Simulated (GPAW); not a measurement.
# A resonance of the O K edge of CuAgO2 (Pmmm) against bond length

The cell was scaled uniformly, with the atoms at fixed fractional places, and the O K spectrum of atom 5 (2 Cu at 1.88 Å and 2 Ag at 2.23 Å (distorted tetrahedral, site symmetry mm2) at V × 1) was computed each time (GPAW, LDA, excited-electron core hole (neutral cell), 16-atom cell with 5.6 Å between holes, 4×4×4 k points, dipole transitions, Gaussian full width 0.9 eV up to 4 eV, rising linearly to 3.5 eV at 25 eV). One of the maxima over 12 eV that can be followed through the series is drawn at random; its energy counts from each run's own zero, the lowest empty level, and is refined by a parabola through three grid points.

| volume | nearest distance R (Å) | maximum (eV) |
| --- | --- | --- |
| V × 0.91 | 1.817 | 16.29 |
| V × 0.94 | 1.837 | 16.06 |
| V × 1 | 1.875 | ? |
| V × 1.09 | 1.930 | 14.74 |

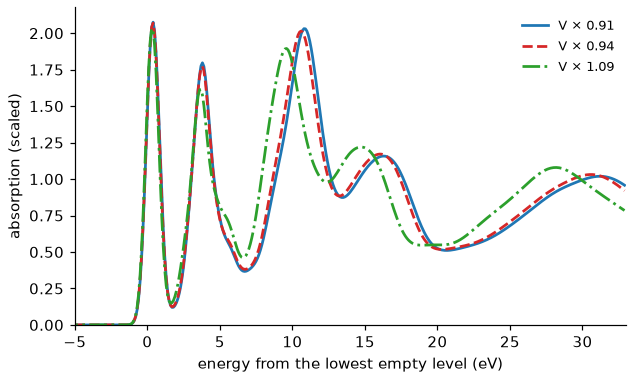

The spectra of the runs whose value is given.

**Question.** A scattering resonance should follow E = a + b/R². Fit this to the given rows and predict the maximum at V × 1.

With x = 1/R²: 0.30289, 0.29633 and 0.26846 Å⁻², mean 0.28923; the mean of E is 15.697 eV. Σ(x − x̄)(E − Ē) = 0.03055 and Σ(x − x̄)² = 0.0006684, so b = 45.7 eV Å² and a = 15.697 − 45.7 × 0.28923 = 2.48 eV. The line passes the given rows within 0.04 eV. At R = 1.875 Å, x = 0.28444 and E = 15.48 eV. The run gives 15.56 eV: the interpolation misses by -0.08 eV, against a total move of 1.55 eV over the series. The offset a shouldn't be read as the rule's energy origin: the zero itself moves with volume. Over so small a range of R any smooth trend fits this form. The hole lies in one spin channel, while the script sums the empty states of both and takes the lower zero; where the two channels are split, this blurs and shifts the curve. The unit cell's mesh shows no gap over 0.35 eV. That is right for a metallic compound; for a small-gap or correlated insulator it would be the fault of the functional or of the assumed magnetic order, and the hole would be screened too well.

Wall times in the study that this comes from, which may hold more runs than are used here (GPAW, LDA, spin-polarised, CuAgO2, cutoff 500 eV), all on 4 MPI ranks of Arm Neoverse V2, shared host:

| run | atoms | k-mesh | spectrum's k-mesh | empty bands | core hole | wall time |
| --- | --- | --- | --- | --- | --- | --- |
| SCF | 8 | 5×5×5 | – | – | – | 2.7 min |
| core-level spectrum | 16 | 3×3×3 | 4×4×4 | 124 | XCH | 8.9 min |
| core-level spectrum | 16 | 3×3×3 | 4×4×4 | 113 | XCH | 7.1 min |
| core-level spectrum | 16 | 3×3×3 | 4×4×4 | 117 | XCH | 8.4 min |
| core-level spectrum | 16 | 3×3×3 | 4×4×4 | 135 | XCH | 9.8 min |

[Hosts, paths, dates, database ids (printed as entryN), source tags and the programs' standing remarks are cut or masked in the printed files.]

[Lists of maxima count a maximum above −3 eV only where it reaches 4 % of the highest in the window and stands out from its surroundings by 2 % of it (1.5 % where it reaches 55 %); shoulders and weaker maxima are passed over, and of the rest the first, up to two pre-edge ones and the few strongest are named.]
